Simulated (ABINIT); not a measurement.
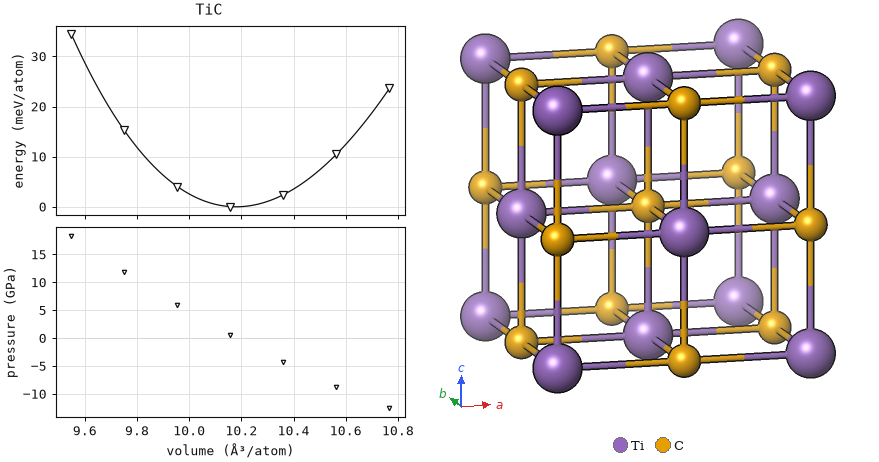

The figure shows the energy and pressure against volume for TiC, space group Fm-3m (No. 225). The conventional cell is drawn beside the plot.

Cell as given: a = 3.063 Å, b = 3.063 Å, c = 3.063 Å, α = 60.00°, β = 60.00°, γ = 60.00°; 2 atoms.

Method: plane-wave DFT, no spin polarisation; energies at scaled volumes of the given cell, shape and fractions fixed, counted from the fit's minimum, third-order Birch-Murnaghan fit (ABINIT 10.8.3). Level: PW91.

| setting | value |
| --- | --- |
| k mesh | 11×11×11 |
| occupations | Fermi–Dirac |
| smearing width | 0.05 eV |
| potentials | JTH PAW PBE v2.0 |
| wave cutoff | 517 eV |
| program settings | ecut fine grid 1034.03 eV |

Q: Give the fitted equation-of-state parameters.

A: A third-order Birch–Murnaghan fit gives V0 = 10.18 Å³/atom, B0 = 249 GPa and B′ = 4.8.

Q: Read off the course of the pressure.

A: It falls from 18.33 GPa at volume 9.55 Å³/atom to −12.59 GPa at 10.77 Å³/atom, and changes sign near 10.18 Å³/atom.

Keep in mind: pressures at fixed basis lie under the slope of the energies.

The computed values:

| volume (Å³/atom) | energy (meV/atom) | pressure (GPa) |
| --- | --- | --- |
| 9.55 | 34.38 | 18.33 |
| 9.75 | 15.25 | 11.77 |
| 9.95 | 3.97 | 5.86 |
| 10.16 | 0.04 | 0.54 |
| 10.36 | 2.44 | −4.31 |
| 10.56 | 10.49 | −8.67 |
| 10.77 | 23.63 | −12.59 |

Time and hardware: the PW91 equation of state behind this (2 atoms in its input) took 1.9 min (wall time) on one thread of Arm Neoverse V1. Launch command: `abinit run.abi > log 2>&1`. The host was shared, so the time is rough.
